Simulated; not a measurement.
# Which axis? Three views of HfO₂

HfO₂ in the tetragonal space group P4₂/nmc, a = 3.537 Å and c = 5.103 Å. This is the relaxed structure, by LDA.

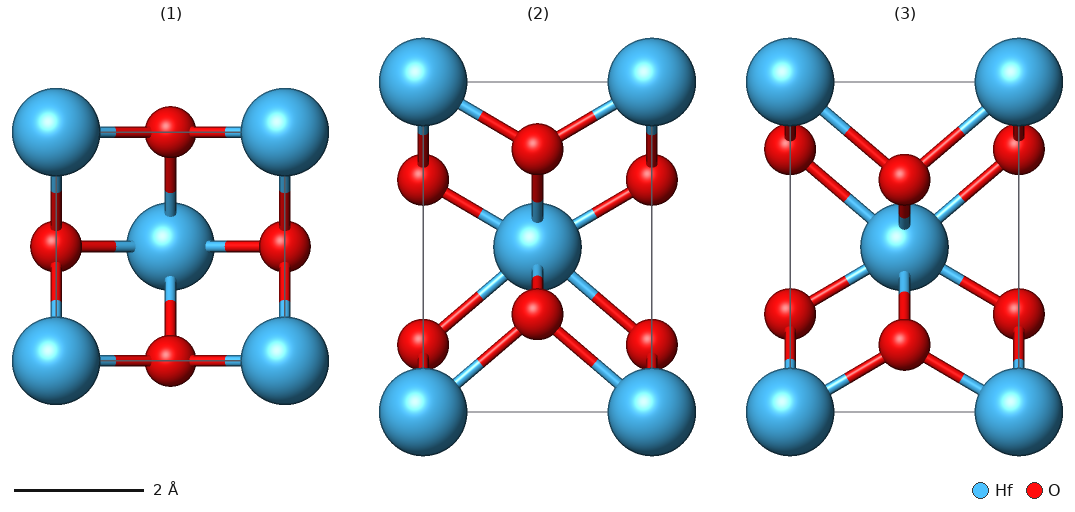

## Exercises

1. Which panel looks down c?

## Answers

1. Panel (1). Down c the outline of a tetragonal cell is a square, 3.54 Å on a side. The other two show rectangles of 3.54 by 5.10 Å.

Atoms that lie behind one another merge in such a view: the 17 balls drawn show at 11 places down a, 11 places down b and 9 places down c.

Pure HfO₂ takes this form only at high temperature.

The run (cell relaxation, LDA, HfO2, 6 atoms, k-mesh 8×8×6, cutoff 420 eV) took 3.8 s on 8 threads of Arm Neoverse V2, shared host.
